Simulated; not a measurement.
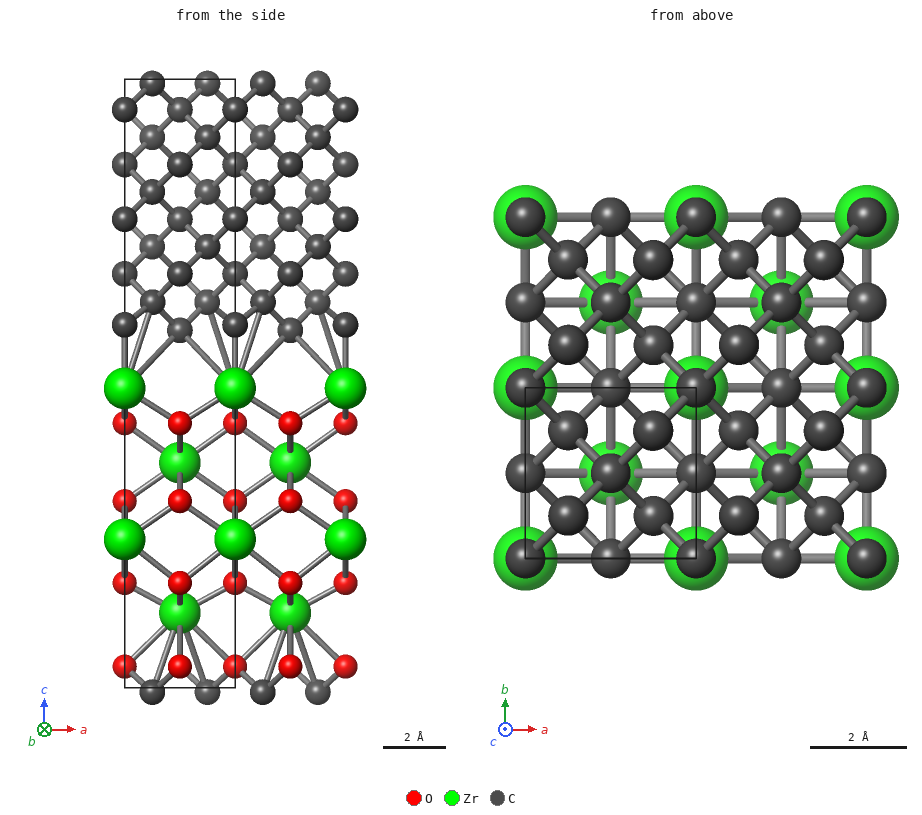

A ball-and-stick picture of a periodic stack of two materials, seen from the side and from above; the box is the simulation cell in a reduced setting, and 2×2 cells are drawn in the plane (a layer on the cell's face shows at both ends).

Q: What are the two materials, and along which planes are they stacked?

A: ZrO2 (1 0 0) (Fm-3m, 12 atoms) and C (1 0 0) (Fd-3m, 20 atoms).

Q: Give the in-plane cell and the period of the stack.

A: The in-plane vectors are 3.58 and 3.58 Å long, those of ZrO2, to which C is strained; the stack repeats after 19.7 Å.

The atoms and the stacking vector were relaxed with DFT PBEsol, scalar-relativistic, plane waves, PAW, the in-plane cell held. The two parents, named as they started, are listed structures, not always the stable forms, and thin layers can change their stacking on relaxation.

The PBEsol cell relaxation behind this (32 atoms in its input) needed 5.6 min on 4 threads of Arm Neoverse V1, with a peak memory of 1.2 GiB. The host was shared, so the time is rough. The program was a development build.
